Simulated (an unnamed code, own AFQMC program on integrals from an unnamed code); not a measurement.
# NiH2O (singlet): quantum Monte Carlo beside coupled cluster, def2-TZVP

Aim: compute NiH2O (singlet) with auxiliary-field quantum Monte Carlo on the same integrals as coupled cluster, and set the energies side by side.

Computed with the unnamed code, Gaussian basis, and an in-house AFQMC program on its integrals; all values are calculated. Level: def2-TZVP, frozen cores.

The runs, in order: CCSD(T) on RHF; PBE (unrestricted); r2SCAN (unrestricted); PBE0 (unrestricted); CCSDT(Q) on RHF; B3LYP (unrestricted); wB97M-V (unrestricted); B2PLYP (unrestricted); CCSD(T) on RHF; CCSD(T) on RHF; UHF; CCSD(T) on UHF; CCSDT(Q) on UHF; Phaseless AFQMC, CISD trial on UHF.

1 further run of the same task is left out (it didn't finish).

## (1) The geometry

The geometry is a PBE0/def2-TZVP stationary point (not a proven minimum) of the parent state, kept for this charge and spin.

4 atoms, charge 0, spin multiplicity 1.

Atoms are counted from 1 here; the program's logs count them from 0.

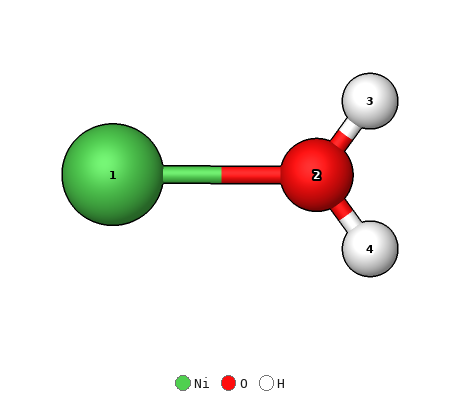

The structure; nickel green, oxygen red, hydrogen white; atoms are numbered from 1 in the order of the file.

Geometry (Å):

```mol
H2NiO
  3D, bonds by distance, orders not assigned

  4  3  0  0  0  0  0  0  0  0999 V2000
    0.0000    0.0000    0.5188 Ni  0  0
    0.0000    0.0000   -1.6273 O   0  0
    0.0000    0.7798   -2.1907 H   0  0
    0.0000   -0.7798   -2.1907 H   0  0
  1  2  8  0
  2  3  8  0
  2  4  8  0
M  END
```

## (2) CCSD(T) on RHF

in.yaml

```yaml
crystal:
  periodic: [false, false, false]
  atoms:
    - {symbol: Ni, position_ang: [0.000000, 0.000000, 0.518829]}
    - {symbol: O, position_ang: [0.000000, 0.000000, -1.627289]}
    - {symbol: H, position_ang: [0.000000, 0.779808, -2.190693]}
    - {symbol: H, position_ang: [0.000000, -0.779808, -2.190693]}
basis:
  gaussian: {orbitals: def2-TZVP}
magnetization: {spin_polarized: false}
correlation: {method: ccsd_t, electrons: outside_noble_gas, hamiltonian_folder: ham}
```

Command:

```
dft run in.yaml --threads 1 --pin off --events-out ev --progress --plain --max-ram 24576MiB --backend cuda --devices 0, --max-vram 18GiB
```

Standard output (excerpt; [...] marks lines left out):

```text
Functional definition: HF
  name "HF"
  cite "Fock, Z. Phys. 61, 126 (1930) doi:10.1007/BF01340294"
  parent pbe
[...]
744 factors; integrals over basis functions are off by at most 1.5e-3 eV
[...]
mean field -43069.46839036 eV, -1582.7737698115 hartree, gradient 3.5e-6 eV, S^2 0.000000; 24 other end points of the search recorded, 0 dependent functions left out; unrestricted orbitals would lower it
[...]
determinant -43069.46839036 eV, -1582.7737698115 hartree, with singles and doubles -43083.84494028 eV, -1583.3020982763 hartree
determinant -43068.91859159 eV, -1582.7535650793 hartree, with singles and doubles -43083.91461527 eV, -1583.3046587848 hartree
determinant -43068.83280470 eV, -1582.7504124692 hartree, with singles and doubles -43083.82141388 eV, -1583.3012336971 hartree
determinant -43068.74639778 eV, -1582.7472370737 hartree, with singles and doubles -43083.67540790 eV, -1583.2958680763 hartree
determinant -43068.74565211 eV, -1582.7472096706 hartree, with singles and doubles -43083.76307680 eV, -1583.2990898488 hartree
determinant -43066.65551930 eV, -1582.6703987067 hartree, with singles and doubles -43084.64980063 eV, -1583.3316763487 hartree
determinant -43059.08881223 eV, -1582.3923273507 hartree, with singles and doubles -43077.72757337 eV, -1583.0772891890 hartree
determinant -43058.59191924 eV, -1582.3740668700 hartree, with singles and doubles -43080.73469621 eV, -1583.1877989149 hartree
determinant -43069.46839036 eV, -1582.7737698115 hartree, with singles and doubles -43083.84444239 eV, -1583.3020799794 hartree
determinant -43068.91859159 eV, -1582.7535650793 hartree, with singles and doubles -43083.86739505 eV, -1583.3029234740 hartree
determinant -43068.83280470 eV, -1582.7504124692 hartree, with singles and doubles -43083.76716533 eV, -1583.2992400996 hartree
determinant -43068.74639778 eV, -1582.7472370737 hartree, with singles and doubles -43083.60365784 eV, -1583.2932313101 hartree
determinant -43068.74565211 eV, -1582.7472096706 hartree, with singles and doubles -43083.70375044 eV, -1583.2969096453 hartree
determinant -43066.65551930 eV, -1582.6703987067 hartree, with singles and doubles -43084.62781497 eV, -1583.3308683904 hartree
determinant -43059.08881223 eV, -1582.3923273507 hartree, with singles and doubles -43081.69523114 eV, -1583.2230979225 hartree
unrestricted determinant -43071.69084241 eV, -1582.8554434180 hartree, S^2 1.0009
10 core orbitals not correlated: weight in the atoms' cores, before any rotation towards them, 1.000 or more for the frozen orbitals, at most 0.000 for the correlated occupied ones
reference -43066.65551930 eV, -1582.6703987067 hartree; 9, 9 occupied and 69, 69 virtual orbitals, 744 factors
second order -20.99225796 eV of doubles, -0.00000000 eV of singles
cycle   1  -18.03988759 eV  change   -6.8e-2 eV  update   9.9e-2
[...]
cycle  29  -18.01842151 eV  change   -1.6e-5 eV  update   1.1e-5
perturbative correction -0.87536010 eV, -0.0321688905 hartree
WARN: in the space of 8 natural orbitals, full CI finds another state of this spin 0.225 eV below this run's state, or below the method's energy where it doesn't find this run's state
WARN: the results are in doubt because among natural orbitals full CI differs from the method by -1.306 eV
Total energy: -43085.54930092 eV, -1583.3647323745 hartree
In doubt: among natural orbitals full CI differs from the method by -1.306 eV
```

Wall time 23 s (1 × NVIDIA H100 80GB HBM3 with 1 thread of AMD EPYC 7R13 (Zen 3), shared host); peak host memory 1.8 GiB.

From the report: correlation -18.8938 eV; T1 0.087; largest double amplitude 0.05. Mind the lines of doubt at the end of the log.

This run also writes the integrals to the folder ham.

## (3) PBE (unrestricted)

Edit in.yaml of step 2 so:

```diff
@@ -9,3 +9,4 @@
   gaussian: {orbitals: def2-TZVP}
-magnetization: {spin_polarized: false}
-correlation: {method: ccsd_t, electrons: outside_noble_gas, hamiltonian_folder: ham}
+magnetization: {spin_polarized: true, initial_magnetization: 0}
+hamiltonian: {xc: {name: PBE}}
+output: {orbitals: {seedname: orbitals}}
```

Command:

```
dft run in.yaml --threads 1 --pin off --events-out ev --progress --plain --max-ram 8192MiB --backend cpu
```

Standard output (excerpt; [...] marks lines left out):

```text
Functional definition: PBE
  name "PBE"
  cite "Perdew, Burke & Ernzerhof, Phys. Rev. Lett. 77, 3865 (1996) doi:10.1103/PhysRevLett.77.3865"
  parent pbe
[...]
686 factors; their error is unknown
[...]
mean field -43114.52130439 eV, -1584.4294338641 hartree, gradient 8.6e-6 eV, S^2 0.779165; 13 other end points of the search recorded, 0 dependent functions left out
reference -43114.52134387 eV, -1584.4294353151 hartree; 19, 19 occupied and 69, 69 virtual orbitals, 686 factors
Total energy: -43114.52134387 eV, -1584.4294353151 hartree
```

Wall time 26 s (1 thread of AMD EPYC 7R13 (Zen 3), shared host); peak memory 1.8 GiB.

From the report: ⟨S²⟩ of the determinant 0.779 (pure singlet: 0.00). The determinant is far from a pure spin state, so its energy mixes those of several spin states (harmless only where they are near-degenerate, as at dissociation).

## (4) r2SCAN (unrestricted)

Edit in.yaml of step 3 so:

```diff
@@ -10,3 +10,2 @@
 magnetization: {spin_polarized: true, initial_magnetization: 0}
-hamiltonian: {xc: {name: PBE}}
-output: {orbitals: {seedname: orbitals}}
+hamiltonian: {xc: {name: r2SCAN}}
```

The command is unchanged.

Standard output (excerpt; [...] marks lines left out):

```text
Functional definition: r2SCAN
  name "r2SCAN"
  cite "Furness, Kaplan, Ning, Perdew & Sun, J. Phys. Chem. Lett. 11, 8208 (2020) doi:10.1021/acs.jpclett.0c02405"
  cite "Furness, Kaplan, Ning, Perdew & Sun, J. Phys. Chem. Lett. 11, 9248 (2020) doi:10.1021/acs.jpclett.0c03077"
  parent r2scan
[...]
686 factors; their error is unknown
[...]
mean field -43121.54332786 eV, -1584.6874884668 hartree, gradient 4.5e-6 eV, S^2 0.927955; 11 other end points of the search recorded, 0 dependent functions left out
reference -43121.54334419 eV, -1584.6874890670 hartree; 19, 19 occupied and 69, 69 virtual orbitals, 686 factors
Total energy: -43121.54334419 eV, -1584.6874890670 hartree
```

Run time: 41 s. Hardware: 1 thread of AMD EPYC 7R13 (Zen 3), shared host; peak memory 1.8 GiB.

From the report: ⟨S²⟩ of the determinant 0.928 (pure singlet: 0.00). The determinant is far from a pure spin state, so its energy mixes those of several spin states (harmless only where they are near-degenerate, as at dissociation).

## (5) PBE0 (unrestricted)

Edit in.yaml of step 4 so:

```diff
@@ -10,2 +10,3 @@
 magnetization: {spin_polarized: true, initial_magnetization: 0}
-hamiltonian: {xc: {name: r2SCAN}}
+hamiltonian: {xc: {name: PBE0}}
+output: {orbitals: {seedname: orbitals}}
```

The command is unchanged.

Standard output:

```text
Functional definition: PBE0
  name "PBE0"
  cite "Adamo & Barone, J. Chem. Phys. 110, 6158 (1999) doi:10.1063/1.478522"
  cite "Perdew, Burke & Ernzerhof, Phys. Rev. Lett. 77, 3865 (1996) doi:10.1103/PhysRevLett.77.3865"
  parent pbe
  parameter a = 0.25
  parameter kappa = 0.804
  parameter beta = 0.06672455060314922
  exchange = (1 - a)*pbe_x(kappa = kappa, mu = beta*pi^2/3) + a*exact_x
  correlation = pbe_c(beta = beta)
777 factors; their error is unknown
mean field evaluation 1: about -43092.1594 eV, gradient 1.0e2 eV
mean field evaluation 2: about -42375.3759 eV, gradient 3.5e2 eV
mean field evaluation 4: about -43104.4477 eV, gradient 5.9e1 eV
mean field evaluation 8: about -43106.2068 eV, gradient 6.1e1 eV
mean field evaluation 16: about -43113.3967 eV, gradient 9.3e0 eV
mean field evaluation 32: about -43114.4275 eV, gradient 2.3e-4 eV
mean field -43114.42754561 eV, -1584.4259882927 hartree, gradient 8.1e-6 eV, S^2 0.952706; 5 other end points of the search recorded, 0 dependent functions left out
reference -43114.42757665 eV, -1584.4259894334 hartree; 19, 19 occupied and 69, 69 virtual orbitals, 777 factors
Total energy: -43114.42757665 eV, -1584.4259894334 hartree
```

It took 11 s on 1 thread of AMD EPYC 7R13 (Zen 3), shared host; peak memory 1.8 GiB.

From the report: ⟨S²⟩ of the determinant 0.953 (pure singlet: 0.00). The determinant is far from a pure spin state, so its energy mixes those of several spin states (harmless only where they are near-degenerate, as at dissociation).

## (6) CCSDT(Q) on RHF

Edit in.yaml of step 5 so:

```diff
@@ -9,4 +9,3 @@
   gaussian: {orbitals: def2-TZVP}
-magnetization: {spin_polarized: true, initial_magnetization: 0}
-hamiltonian: {xc: {name: PBE0}}
-output: {orbitals: {seedname: orbitals}}
+magnetization: {spin_polarized: false}
+correlation: {method: ccsdt_q, electrons: outside_noble_gas}
```

Command:

```
dft run in.yaml --threads 1 --pin off --events-out ev --progress --plain --max-ram 24576MiB --backend cuda --devices 0, --max-vram 18GiB
```

Standard output (excerpt; [...] marks lines left out):

```text
Functional definition: HF
  name "HF"
  cite "Fock, Z. Phys. 61, 126 (1930) doi:10.1007/BF01340294"
  parent pbe
[...]
1332 factors; integrals over basis functions are off by at most 2.2e-7 eV
[...]
mean field -43069.46846327 eV, -1582.7737724910 hartree, gradient 3.4e-6 eV, S^2 0.000000; 24 other end points of the search recorded, 0 dependent functions left out; unrestricted orbitals would lower it
[...]
determinant -43069.46846327 eV, -1582.7737724910 hartree, with singles and doubles -43083.84526387 eV, -1583.3021101682 hartree
determinant -43068.91865521 eV, -1582.7535674175 hartree, with singles and doubles -43083.91470655 eV, -1583.3046621394 hartree
determinant -43068.83287327 eV, -1582.7504149893 hartree, with singles and doubles -43083.82150675 eV, -1583.3012371099 hartree
determinant -43068.74646635 eV, -1582.7472395936 hartree, with singles and doubles -43083.67553505 eV, -1583.2958727490 hartree
[...]
determinant -43059.08890203 eV, -1582.3923306508 hartree, with singles and doubles -43081.69496152 eV, -1583.2230880143 hartree
[...]
unrestricted determinant -43071.69094819 eV, -1582.8554473054 hartree, S^2 1.0009
10 core orbitals not correlated: weight in the atoms' cores, before any rotation towards them, 1.000 or more for the frozen orbitals, at most 0.000 for the correlated occupied ones
reference -43066.65565051 eV, -1582.6704035284 hartree; 9, 9 occupied and 69, 69 virtual orbitals, 1332 factors
second order -20.99230007 eV of doubles, -0.00000000 eV of singles
cycle   1  -15.49149614 eV  change     5.5e0 eV  update   4.5e-1
[...]
cycle  74  -18.93305259 eV  change   -2.3e-7 eV  update   6.5e-7
perturbative correction -0.09028821 eV, -0.0033180306 hartree
WARN: in the space of 8 natural orbitals, full CI finds another state of this spin 0.129 eV below this run's state, or below the method's energy where it doesn't find this run's state
WARN: the results are in doubt because among natural orbitals full CI differs from the method by -1.722 eV
Total energy: -43085.67899131 eV, -1583.3694984084 hartree
In doubt: among natural orbitals full CI differs from the method by -1.722 eV
```

Run time: 56 s. Hardware: 1 × NVIDIA H100 80GB HBM3 with 1 thread of AMD EPYC 7R13 (Zen 3), shared host; peak host memory 1.8 GiB.

From the report: correlation -19.0233 eV; T1 0.122; largest double amplitude 0.12. Mind the lines of doubt at the end of the log.

## (7) B3LYP (unrestricted)

Edit in.yaml of step 6 so:

```diff
@@ -9,3 +9,3 @@
   gaussian: {orbitals: def2-TZVP}
-magnetization: {spin_polarized: false}
-correlation: {method: ccsdt_q, electrons: outside_noble_gas}
+magnetization: {spin_polarized: true, initial_magnetization: 0}
+hamiltonian: {xc: {name: B3LYP}}
```

Command:

```
dft run in.yaml --threads 1 --pin off --events-out ev --progress --plain --max-ram 8192MiB --backend cpu
```

Standard output (excerpt; [...] marks lines left out):

```text
Functional definition: B3LYP
  name "B3LYP"
  cite "Stephens, Devlin, Chabalowski & Frisch, J. Phys. Chem. 98, 11623 (1994) doi:10.1021/j100096a001"
  cite "Becke, Phys. Rev. A 38, 3098 (1988) doi:10.1103/PhysRevA.38.3098"
  cite "Lee, Yang & Parr, Phys. Rev. B 37, 785 (1988) doi:10.1103/PhysRevB.37.785"
  cite "Vosko, Wilk & Nusair, Can. J. Phys. 58, 1200 (1980) doi:10.1139/p80-159"
[...]
751 factors; their error is unknown
[...]
mean field -43124.59183307 eV, -1584.7995189671 hartree, gradient 7.1e-6 eV, S^2 0.932753; 5 other end points of the search recorded, 0 dependent functions left out
reference -43124.59203302 eV, -1584.7995263151 hartree; 19, 19 occupied and 69, 69 virtual orbitals, 751 factors
Total energy: -43124.59203302 eV, -1584.7995263151 hartree
```

Wall time 11 s (1 thread of AMD EPYC 7R13 (Zen 3), shared host); peak memory 1.8 GiB.

From the report: ⟨S²⟩ of the determinant 0.933 (pure singlet: 0.00). The determinant is far from a pure spin state, so its energy mixes those of several spin states (harmless only where they are near-degenerate, as at dissociation).

## (8) wB97M-V (unrestricted)

Edit in.yaml of step 7 so:

```diff
@@ -10,2 +10,3 @@
 magnetization: {spin_polarized: true, initial_magnetization: 0}
-hamiltonian: {xc: {name: B3LYP}}
+hamiltonian: {xc: {name: wB97M-V}}
+output: {orbitals: {seedname: orbitals}}
```

Same command.

Standard output (excerpt; [...] marks lines left out):

```text
Functional definition: wB97M-V
  name "wB97M-V"
  cite "Mardirossian & Head-Gordon, J. Chem. Phys. 144, 214110 (2016) doi:10.1063/1.4952647"
  cite "Becke, J. Chem. Phys. 107, 8554 (1997) doi:10.1063/1.475007"
  cite "Vydrov & Van Voorhis, J. Chem. Phys. 133, 244103 (2010) doi:10.1063/1.3521275"
  # Of w^i u^j: cxij and so on, Table III.
[...]
  gx(w, u) = 1 - cx + cx01*u + cx10*w
  gss(w, u) = css00 + css04*u^4 + css10*w + css20*w^2 + css43*w^4*u^3
  gos(w, u) = cos00 + cos10*w + (cos20 + cos21*u)*w^2 + (cos60 + cos61*u)*w^6
[...]
      + integral(e_c_pw_mod_opposite_spin*gos(b97_w_opposite, b97_u_opposite)) + vv10(b, c)
751 factors; their error is unknown
143 factors; integrals over basis functions are off by at most 4.5e-5 eV
[...]
mean field -43119.99451763 eV, -1584.6305707409 hartree, gradient 4.1e-6 eV, S^2 0.937762; 8 other end points of the search recorded, 0 dependent functions left out
reference -43119.99455590 eV, -1584.6305721473 hartree; 19, 19 occupied and 69, 69 virtual orbitals, 751 factors
Total energy: -43119.99455590 eV, -1584.6305721473 hartree
```

Run time: 50 s. Hardware: 1 thread of AMD EPYC 7R13 (Zen 3), shared host; peak memory 1.8 GiB.

From the report: ⟨S²⟩ of the determinant 0.938 (pure singlet: 0.00). The determinant is far from a pure spin state, so its energy mixes those of several spin states (harmless only where they are near-degenerate, as at dissociation).

## (9) B2PLYP (unrestricted)

Edit in.yaml of step 8 so:

```diff
@@ -10,3 +10,3 @@
 magnetization: {spin_polarized: true, initial_magnetization: 0}
-hamiltonian: {xc: {name: wB97M-V}}
-output: {orbitals: {seedname: orbitals}}
+hamiltonian: {xc: {name: B2PLYP}}
+correlation: {electrons: outside_noble_gas}
```

Launched as before.

Standard output (excerpt; [...] marks lines left out):

```text
Functional definition: B2PLYP
  name "B2PLYP"
  cite "Grimme, J. Chem. Phys. 124, 034108 (2006) doi:10.1063/1.2148954"
  cite "Becke, Phys. Rev. A 38, 3098 (1988) doi:10.1103/PhysRevA.38.3098"
  cite "Lee, Yang & Parr, Phys. Rev. B 37, 785 (1988) doi:10.1103/PhysRevB.37.785"
[...]
744 factors; integrals over basis functions are off by at most 1.5e-3 eV
[...]
mean field -43108.24053454 eV, -1584.1986198294 hartree, gradient 3.9e-6 eV, S^2 0.982601; 7 other end points of the search recorded, 0 dependent functions left out
10 core orbitals not correlated: weight in the atoms' cores, before any rotation towards them, 1.000 or more for the frozen orbitals, at most 0.000 for the correlated occupied ones
reference -43108.24065968 eV, -1584.1986244283 hartree; 9, 9 occupied and 69, 69 virtual orbitals, 744 factors
second order -19.68641786 eV of doubles, -0.00000000 eV of singles
Total energy: -43113.55599250 eV, -1584.3939593067 hartree
```

Run time: 18 s. Hardware: 1 thread of AMD EPYC 7R13 (Zen 3), shared host; peak memory 1.8 GiB.

From the report: ⟨S²⟩ of the determinant 0.983 (pure singlet: 0.00). The determinant is far from a pure spin state, so its energy mixes those of several spin states (harmless only where they are near-degenerate, as at dissociation).

## (10) CCSD(T) on RHF

Edit in.yaml of step 9 so:

```diff
@@ -8,5 +8,4 @@
 basis:
-  gaussian: {orbitals: def2-TZVP}
-magnetization: {spin_polarized: true, initial_magnetization: 0}
-hamiltonian: {xc: {name: B2PLYP}}
-correlation: {electrons: outside_noble_gas}
+  gaussian: {orbitals: def2-TZVPP}
+magnetization: {spin_polarized: false}
+correlation: {method: ccsd_t, electrons: outside_noble_gas}
```

Command:

```
dft run in.yaml --threads 1 --pin off --events-out ev --progress --plain --max-ram 24576MiB --backend cuda --devices 0, --max-vram 18GiB
```

Standard output (excerpt; [...] marks lines left out):

```text
Functional definition: HF
  name "HF"
  cite "Fock, Z. Phys. 61, 126 (1930) doi:10.1007/BF01340294"
  parent pbe
[...]
810 factors; integrals over basis functions are off by at most 1.4e-3 eV
[...]
mean field -43069.63407100 eV, -1582.7798584627 hartree, gradient 7.4e-6 eV, S^2 0.000000; 21 other end points of the search recorded, 0 dependent functions left out; unrestricted orbitals would lower it
[...]
determinant -43069.63407100 eV, -1582.7798584627 hartree, with singles and doubles -43085.80617773 eV, -1583.3741724231 hartree
determinant -43069.09906745 eV, -1582.7601974448 hartree, with singles and doubles -43085.83978576 eV, -1583.3754074956 hartree
determinant -43069.01466943 eV, -1582.7570958748 hartree, with singles and doubles -43085.74705694 eV, -1583.3719997743 hartree
[...]
determinant -43069.01466943 eV, -1582.7570958748 hartree, with singles and doubles -43085.59075356 eV, -1583.3662557312 hartree
determinant -43068.92650510 eV, -1582.7538558955 hartree, with singles and doubles -43085.53633147 eV, -1583.3642557559 hartree
determinant -43068.92585778 eV, -1582.7538321071 hartree, with singles and doubles -43085.53714319 eV, -1583.3642855863 hartree
[...]
unrestricted determinant -43071.83543159 eV, -1582.8607569725 hartree, S^2 1.0017
10 core orbitals not correlated: weight in the atoms' cores, before any rotation towards them, 1.000 or more for the frozen orbitals, at most 0.000 for the correlated occupied ones
reference -43069.63407100 eV, -1582.7798584627 hartree; 9, 9 occupied and 104, 104 virtual orbitals, 810 factors
second order -16.89259402 eV of doubles, -0.00000000 eV of singles
cycle   1  -16.35469535 eV  change   -7.7e-6 eV  update   9.6e-6
[...]
cycle   6  -16.35465995 eV  change   -1.8e-6 eV  update   4.1e-6
perturbative correction -0.83079729 eV, -0.0305312374 hartree
Total energy: -43086.81952824 eV, -1583.4114123676 hartree
```

It took 2.4 min on 1 × NVIDIA H100 80GB HBM3 with 1 thread of AMD EPYC 7R13 (Zen 3), shared host; peak host memory 1.8 GiB.

From the report: correlation -17.1855 eV; T1 0.094; largest double amplitude 0.15.

[end of part 1 of 2]
